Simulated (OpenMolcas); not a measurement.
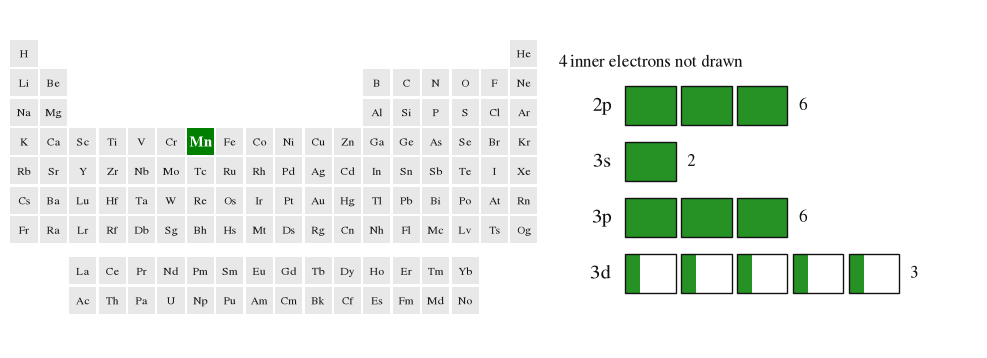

Figure 1. Left, the place of manganese in the periodic table; right, the outer shells of the leading configuration of the lowest level: a box for each of the 2l + 1 orbitals, shaded by the share of the shell that is filled, with the electron count at the right.

**Mn⁴⁺: multiconfigurational calculation**

System: Mn⁴⁺, among 5 point charges of −2 e at 1.89 Å, trigonal bipyramid (D3h), axial distortion 1.03, whose field is part of the energies.
Method: state-averaged CASSCF, active space 3 electrons in the shell 3d, basis ANO-RCC-VDZP, DKH2 scalar Hamiltonian, spin-orbit coupling by RASSI with atomic mean-field integrals (OpenMolcas).

## The input
```
&GATEWAY
Coord
1

Mn 0.0 0.0 0.0
Basis=ANO-RCC-VDZP
Group=NoSym
NoMove
AngMom=0.0 0.0 0.0
AMFI
XField
5 Angstrom 0
1.890000 0.000000 0.000000 -2.000000
-0.945000 1.636788 0.000000 -2.000000
-0.945000 -1.636788 0.000000 -2.000000
0.000000 0.000000 1.946700 -2.000000
0.000000 0.000000 -1.946700 -2.000000
&SEWARD
&RASSCF
FileOrb=start.orb
Symmetry=1
Spin=4
nActEl=3 0 0
Inactive=9
Ras2=5
CIRoot=10 10 1
SDav=10
CIMx=300
Iter=120 100
PrWF=0.3
OrbListing=Nothing
MaxOrb=0
>>> COPY $Project.JobIph JOB001
&RASSCF
FileOrb=start.orb
Symmetry=1
Spin=2
nActEl=3 0 0
Inactive=9
Ras2=5
CIRoot=40 40 1
SDav=40
CIMx=300
Iter=120 100
PrWF=0.3
OrbListing=Nothing
MaxOrb=0
>>> COPY $Project.JobIph JOB002
&RASSI
NrOfJobIphs=2 10 40
1 2 3 4 5 6 7 8 9 10
1 2 3 4 5 6 7 8 9 10 11 12 13 14 15 16 17 18 19 20 21 22 23 24 25 26 27
28 29 30 31 32 33 34 35 36 37 38 39 40
IphNames
JOB001
JOB002
EJob
SpinOrbit
DIPRint=1.0
SOCoupling=1000.0
Subsets=2
Property=9
'ANGMOM' 1 'ANGMOM' 2 'ANGMOM' 3 'MLTPL  1' 1 'MLTPL  1' 2 'MLTPL  1' 3
'AMFI' 1 'AMFI' 2 'AMFI' 3
SOProperty=3
'ANGMOM' 1 'ANGMOM' 2 'ANGMOM' 3
```

The file start.orb holds starting orbitals from an earlier step. A driver script formed the levels outside the program, from RASSI's spin-orbit matrix and the active-space energies, averaged over the components of each term or state.

Hardware: 1 thread of Arm Neoverse V1, 24 GiB of memory available, shared host.

Launched with:
```bash
OMP_NUM_THREADS=1 MOLCAS_MEM=1689 MOLCAS_PROJECT=a pymolcas a.inp > a.log  # once for each step of the input, in one work folder
```

## Log (extracts)
```
--- SEWARD ---
Basis set label: MN.ANO-RCC...5S4P2D1F.

      Electronic valence basis set:
      ------------------
      Associated Effective Charge  25.000000 au
      Associated Actual Charge     25.000000 au
      Nuclear Model: Point charge

      Shell  nPrim  nBasis  Cartesian Spherical Contaminant
         s      21       5        X
         p      15       4        X
         d      10       2                 X
         f       6       1                 X
                  Relativistic Douglas-Kroll-Hess integrals:
                    - DKH order of Hamiltonian: 2
                    - DKH order of Properties : 0
                  Atomic mean-field integrals
--- RASSCF ---
Wave function specifications:
      -----------------------------

      Number of closed shell electrons          18
      Number of electrons in active shells       3
      Max number of holes in RAS1 space          0
      Max nr of electrons in RAS3 space          0
      Number of inactive orbitals                9
      Number of active orbitals                  5
      Number of secondary orbitals              20
      Spin quantum number                      1.5
      State symmetry                             1
Orbital specifications:
      -----------------------

      Symmetry species                           1
                                                 a
      Frozen orbitals                            0
      Inactive orbitals                          9
      Active orbitals                            5
      RAS1 orbitals                              0
      RAS2 orbitals                              5
      RAS3 orbitals                              0
      Secondary orbitals                        20
      Deleted orbitals                           0
      Number of basis functions                 34
      Number of CSFs                            10
      Number of root(s) required                10
      Iter CI   SX   CI       RASSCF       Energy    max ROT     max BLB   max BLB  Level Ln srch  Step   QN
          iter iter root      energy       change     param      element    value   shift minimum  type update
 Nr of preliminary CI iterations:   1
      Total energies have been shifted. Add                -1000.00 au
        1   1    7    0  -164.18882816    0.00E+00  -2.41E-01*   9  22 1 -5.97E-01*  0.00   0.00    SX    NO
        2   1    7    0  -164.58114623   -3.92E-01*  3.98E-02    7  20 1  2.09E-01*  0.00   0.00    SX    NO
        3   1    7    0  -164.59418372   -1.30E-02* -2.73E-02    9  22 1 -4.42E-02*  0.00   0.00    SX    NO
        4   1    6    0  -164.59615033   -1.97E-03*  1.24E-02    8  21 1  2.42E-02*  0.00   0.00    SX    NO
        5   1    6    0  -164.59655657   -4.06E-04*  4.05E-03    9  22 1 -1.10E-02*  0.00   0.67    QN   YES
        6   1    5    0  -164.59669486   -1.38E-04*  8.25E-04    9  22 1 -4.09E-04*  0.00   1.02    QN   YES
        7   1    5    0  -164.59669508   -2.28E-07* -7.91E-04   12  16 1 -2.50E-04*  0.00   0.60    SX   YES
        8   1    5    0  -164.59669513   -5.14E-08* -3.68E-04   12  16 1  2.32E-04*  0.00   0.53    LS   YES
        9   1    4    0  -164.59669530   -1.62E-07* -3.94E-05    8  21 1  3.83E-05   0.00   1.00    QN   YES
       10   1    4    0  -164.59669530   -1.82E-09   1.67E-05   10  18 1 -1.12E-05   0.00   0.69    QN   YES
      Convergence after 10 iterations
       11   1    4    0  -164.59669530   -5.64E-10   1.67E-05    8  10 1 -2.40E-06   0.00   0.69    QN   YES
      Natural orbitals and occupation numbers for root  1
      sym 1:   0.000000   1.000000  -0.000000   1.000000   1.000000
      Natural orbitals and occupation numbers for root  2
      sym 1:   1.000000   1.000000  -0.000000   1.000000  -0.000000
      Natural orbitals and occupation numbers for root  3
      sym 1:   0.259386   0.740614   1.000000   0.259386   0.740614
::    RASSCF root number  1 Total energy:  -1164.63252766
::    RASSCF root number  2 Total energy:  -1164.63252766
::    RASSCF root number  3 Total energy:  -1164.62480929
::    RASSCF root number  4 Total energy:  -1164.62480929
::    RASSCF root number  5 Total energy:  -1164.61861276
::    RASSCF root number  6 Total energy:  -1164.61813155
::    RASSCF root number  7 Total energy:  -1164.61811644
::    RASSCF root number  8 Total energy:  -1164.53535762
::    RASSCF root number  9 Total energy:  -1164.53535762
::    RASSCF root number 10 Total energy:  -1164.52670310
--- RASSCF ---
Wave function specifications:
      -----------------------------

      Number of closed shell electrons          18
      Number of electrons in active shells       3
      Max number of holes in RAS1 space          0
      Max nr of electrons in RAS3 space          0
      Number of inactive orbitals                9
      Number of active orbitals                  5
      Number of secondary orbitals              20
      Spin quantum number                      0.5
      State symmetry                             1
Orbital specifications:
      -----------------------

      Symmetry species                           1
                                                 a
      Frozen orbitals                            0
      Inactive orbitals                          9
      Active orbitals                            5
      RAS1 orbitals                              0
      RAS2 orbitals                              5
      RAS3 orbitals                              0
      Secondary orbitals                        20
      Deleted orbitals                           0
      Number of basis functions                 34
      Number of CSFs                            40
      Number of root(s) required                40
      Iter CI   SX   CI       RASSCF       Energy    max ROT     max BLB   max BLB  Level Ln srch  Step   QN
          iter iter root      energy       change     param      element    value   shift minimum  type update
 Nr of preliminary CI iterations:   1
      Total energies have been shifted. Add                -1000.00 au
        1   1    7    0  -164.46334408    0.00E+00  -1.09E-02   12  25 1 -1.00E-02*  0.00   0.00    SX    NO
        2   1    6    0  -164.46400608   -6.62E-04*  3.35E-03    9  22 1 -1.20E-02*  0.00   0.00    SX    NO
        3   1    6    0  -164.46408830   -8.22E-05* -1.67E-03    8  21 1  4.77E-03*  0.00   0.00    SX    NO
        4   1    6    0  -164.46410569   -1.74E-05*  7.80E-04    8  21 1 -2.26E-03*  0.00   0.00    SX    NO
        5   1    5    0  -164.46410959   -3.90E-06*  2.48E-04    8  21 1  1.06E-03*  0.00   0.68    QN   YES
        6   1    4    0  -164.46411074   -1.16E-06* -5.42E-05   12  16 1 -1.79E-05   0.00   1.00    QN   YES
        7   1    4    0  -164.46411075   -8.86E-10   2.25E-05   12  16 1  1.25E-05   0.00   0.59    QN   YES
      Convergence after  7 iterations
        8   1    4    0  -164.46411075   -8.06E-10   2.25E-05   14  17 1  2.79E-07   0.00   0.59    QN   YES
      Natural orbitals and occupation numbers for root  1
      sym 1:   0.775418   0.778481   0.611545   0.611503   0.223053
      Natural orbitals and occupation numbers for root  2
      sym 1:   0.775418   0.778481   0.611503   0.611546   0.223053
      Natural orbitals and occupation numbers for root  3
      sym 1:   0.795272   0.234090   0.798763   0.918362   0.253513
::    RASSCF root number  1 Total energy:  -1164.53585601
::    RASSCF root number  2 Total energy:  -1164.53585601
::    RASSCF root number  3 Total energy:  -1164.53329340
::    RASSCF root number  4 Total energy:  -1164.53329340
::    RASSCF root number  5 Total energy:  -1164.53262835
::    RASSCF root number  6 Total energy:  -1164.53262835
::    RASSCF root number  7 Total energy:  -1164.53249249
::    RASSCF root number  8 Total energy:  -1164.53026411
::    RASSCF root number  9 Total energy:  -1164.53021020
::    RASSCF root number 10 Total energy:  -1164.51013534
::    RASSCF root number 11 Total energy:  -1164.51013534
::    RASSCF root number 12 Total energy:  -1164.50760114
::    RASSCF root number 13 Total energy:  -1164.50246004
::    RASSCF root number 14 Total energy:  -1164.50246004
::    RASSCF root number 15 Total energy:  -1164.50045095
::    RASSCF root number 16 Total energy:  -1164.50045095
::    RASSCF root number 17 Total energy:  -1164.50012882
::    RASSCF root number 18 Total energy:  -1164.50012882
::    RASSCF root number 19 Total energy:  -1164.49958841
::    RASSCF root number 20 Total energy:  -1164.49958841
::    RASSCF root number 21 Total energy:  -1164.49791535
::    RASSCF root number 22 Total energy:  -1164.49789533
::    RASSCF root number 23 Total energy:  -1164.49470220
::    RASSCF root number 24 Total energy:  -1164.49069565
::    RASSCF root number 25 Total energy:  -1164.48801854
::    RASSCF root number 26 Total energy:  -1164.48801854
::    RASSCF root number 27 Total energy:  -1164.48151112
::    RASSCF root number 28 Total energy:  -1164.48151112
::    RASSCF root number 29 Total energy:  -1164.41208973
::    RASSCF root number 30 Total energy:  -1164.41203211
--- RASSI ---
SPIN-FREE ENERGIES:
  (Shifted by EMIN (a.u.) =      -1164.6325276618)

 SF State       Relative EMIN(au)   Rel lowest level(eV)    D:o, cm**(-1)      L_eff

     1             0.0000000000        0.0000000000              0.0000         3.0
     2             0.0000000000        0.0000000000              0.0000         3.0
     3             0.0077183693        0.2100275281           1693.9863         3.0
     4             0.0077183693        0.2100275281           1693.9863         3.0
     5             0.0139149011        0.3786437495           3053.9678         3.0
     6             0.0143961156        0.3917382627           3159.5822         3.0
     7             0.0144112184        0.3921492291           3162.8968         3.0
    11             0.0966716548        2.6305697375          21216.9758         4.0
    12             0.0966716548        2.6305697375          21216.9758         4.0
     8             0.0971700443        2.6441316058          21326.3596         1.0
     9             0.0971700443        2.6441316058          21326.3596         1.0
    13             0.0992342602        2.7003017843          21779.4027         4.0
    14             0.0992342602        2.7003017843          21779.4027         4.0
    15             0.0998993158        2.7183988681          21925.3655         4.0
    16             0.0998993158        2.7183988681          21925.3655         4.0
    17             0.1000351675        2.7220955811          21955.1815         4.0
    18             0.1022635525        2.7827330251          22444.2555         4.0
    19             0.1023174614        2.7841999612          22456.0871         4.0
    10             0.1058245630        2.8796330585          23225.8070         1.0
    20             0.1223923265        3.3304648710          26862.0107         5.0
    21             0.1223923265        3.3304648710          26862.0107         5.0
    22             0.1249265259        3.3994239486          27418.2032         2.9
    23             0.1300676215        3.5393202879          28546.5433         2.4
    24             0.1300676215        3.5393202879          28546.5433         2.4
    25             0.1320767141        3.5939904820          28987.4881         4.5
    26             0.1320767141        3.5939904820          28987.4881         4.5
    27             0.1323988389        3.6027559441          29058.1864         5.0
    28             0.1323988389        3.6027559441          29058.1864         5.0
    29             0.1329392562        3.6174614473          29176.7942         3.8
    30             0.1329392562        3.6174614473          29176.7942         3.8
    31             0.1346123090        3.6629875346          29543.9869         5.0
    32             0.1346323290        3.6635323048          29548.3808         5.0
    33             0.1378254578        3.7504217680          30249.1916         4.1
    34             0.1418320092        3.8594455840          31128.5279         2.1
    35             0.1445091266        3.9322936593          31716.0873         2.9
    36             0.1445091266        3.9322936593          31716.0873         2.9
    37             0.1510165402        4.1093694058          33144.2995         2.9
    38             0.1510165402        4.1093694058          33144.2995         2.9
    39             0.2204379295        5.9984216428          48380.5333         3.0
    40             0.2204955553        5.9999897210          48393.1807         3.0
Eigenvalues of complex Hamiltonian:
   -----------------------------------
  (Shifted by EMIN (a.u.) =      -1164.6325276618)

 SO State       Relative EMIN(au)   Rel lowest level(eV)    D:o, cm**(-1)     J-value

     1            -0.0023666009        0.0000000000              0.0000         2.3
     2            -0.0023666009        0.0000000000              0.0000         2.3
     3            -0.0013495617        0.0276750480            223.2143         2.4
     4            -0.0013495617        0.0276750480            223.2143         2.4
     5             0.0000240402        0.0650526599            524.6851         2.4
     6             0.0000240402        0.0650526599            524.6851         2.4
     7             0.0017377385        0.1116847661            900.7984         2.5
     8             0.0017377385        0.1116847661            900.7984         2.5
     9             0.0059084677        0.2251760870           1816.1676         2.4
    10             0.0059084677        0.2251760870           1816.1676         2.4
    11             0.0072929230        0.2628490369           2120.0205         3.3
    12             0.0072929230        0.2628490369           2120.0205         3.3
    13             0.0078022078        0.2767073814           2231.7955         3.2
    14             0.0078022078        0.2767073814           2231.7955         3.2
    15             0.0089753501        0.3086302092           2489.2705         3.3
    16             0.0089753501        0.3086302092           2489.2705         3.3
    17             0.0115673854        0.3791630842           3058.1565         1.9
    18             0.0115673854        0.3791630842           3058.1565         1.9
    19             0.0135851262        0.4340686076           3500.9994         2.4
    20             0.0135851262        0.4340686076           3500.9994         2.4
    21             0.0144540190        0.4577123843           3691.6993         3.7
    22             0.0144540190        0.4577123843           3691.6993         3.7
    23             0.0149518507        0.4712590745           3800.9608         4.2
    24             0.0149518507        0.4712590745           3800.9608         4.2
    25             0.0154518821        0.4848656224           3910.7050         2.3
    26             0.0154518821        0.4848656224           3910.7050         2.3
    27             0.0172068830        0.5326216298           4295.8832         1.7
    28             0.0172068830        0.5326216298           4295.8832         1.7
    29             0.0951623121        2.6538969226          21405.1222         1.7
    30             0.0951623121        2.6538969226          21405.1222         1.7
    31             0.0958148339        2.6716529436          21548.3342         1.1
    32             0.0958148339        2.6716529436          21548.3342         1.1
    33             0.0964332727        2.6884815208          21684.0658         1.5
    34             0.0964332727        2.6884815208          21684.0658         1.5
    35             0.0971429220        2.7077920641          21839.8159         1.6
    36             0.0971429220        2.7077920641          21839.8159         1.6
    37             0.0979126585        2.7287376609          22008.7535         1.8
    38             0.0979126585        2.7287376609          22008.7535         1.8
    39             0.0980596174        2.7327366147          22041.0072         1.2
    40             0.0980596174        2.7327366147          22041.0072         1.2
    41             0.0980710401        2.7330474428          22043.5142         3.2
Weights of the five most important spin-orbit-free states for each spin-orbit state.

 SO State  Total energy (au)           Spin-free states, spin, and weights
 -------------------------------------------------------------------------------------------------------
    1        -0.002367       1 1.5  0.4813    2 1.5  0.4813    3 1.5  0.0180    4 1.5  0.0180    5 1.5  0.0008
    2        -0.002367       1 1.5  0.4813    2 1.5  0.4813    3 1.5  0.0180    4 1.5  0.0180    5 1.5  0.0008
    3        -0.001350       1 1.5  0.4691    2 1.5  0.4691    3 1.5  0.0243    4 1.5  0.0243    6 1.5  0.0059
    4        -0.001350       1 1.5  0.4691    2 1.5  0.4691    3 1.5  0.0243    4 1.5  0.0243    6 1.5  0.0059
    5         0.000024       2 1.5  0.4732    1 1.5  0.4732    3 1.5  0.0197    4 1.5  0.0197    6 1.5  0.0069
    6         0.000024       2 1.5  0.4732    1 1.5  0.4732    3 1.5  0.0197    4 1.5  0.0197    6 1.5  0.0069
    7         0.001738       2 1.5  0.4947    1 1.5  0.4947    6 1.5  0.0050    7 1.5  0.0050   18 0.5  0.0003
    8         0.001738       2 1.5  0.4947    1 1.5  0.4947    6 1.5  0.0050    7 1.5  0.0050   18 0.5  0.0003
    9         0.005908       4 1.5  0.4416    3 1.5  0.4416    5 1.5  0.1067    1 1.5  0.0047    2 1.5  0.0047
   10         0.005908       4 1.5  0.4416    3 1.5  0.4416    5 1.5  0.1067    1 1.5  0.0047    2 1.5  0.0047
   11         0.007293       4 1.5  0.4764    3 1.5  0.4764    5 1.5  0.0200    1 1.5  0.0134    2 1.5  0.0134
   12         0.007293       4 1.5  0.4764    3 1.5  0.4764    5 1.5  0.0200    1 1.5  0.0134    2 1.5  0.0134
```

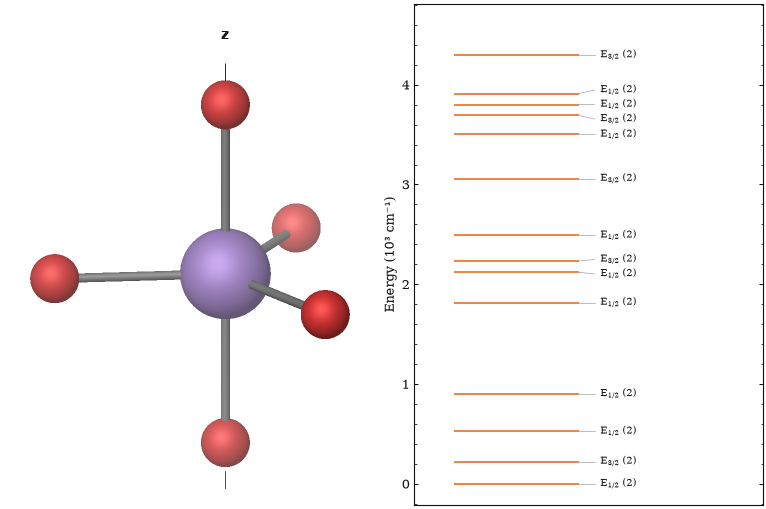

Figure 2. Mn⁴⁺ (3d³) among 5 point charges of −2 e at 1.89 Å, arranged as: trigonal bipyramid (D3h), axial distortion 1.03, with its levels. Labels give the representation in O, Td, D4 or D3 as the site allows (double group for half-integer spin) where it could be assigned and, in brackets, the degeneracy; spin-free states, where drawn, share the zero of the spin-orbit levels. The ground level is E₁/₂, a Kramers doublet, 100 % from states of spin multiplicity 4. Its principal g values are 0.07, 0.07 and 1.93, easy-axis. The next level lies at 223 cm⁻¹ (E₃/₂).

## Results in brief

| quantity | value |
| --- | --- |
| outcome | converged |
| energy of the lowest spin-free term | −1164.63253 hartree |
| energy of the lowest spin-orbit level | −1164.63489 hartree |
| largest spread among components of a term | 0.0 cm⁻¹ |
| wall time | 10 s |

## Notes

Without dynamic correlation the splittings between terms come out too large, often by 20 to 50 %. Caveats: point charges lack covalency, field too small at true ligand charges.
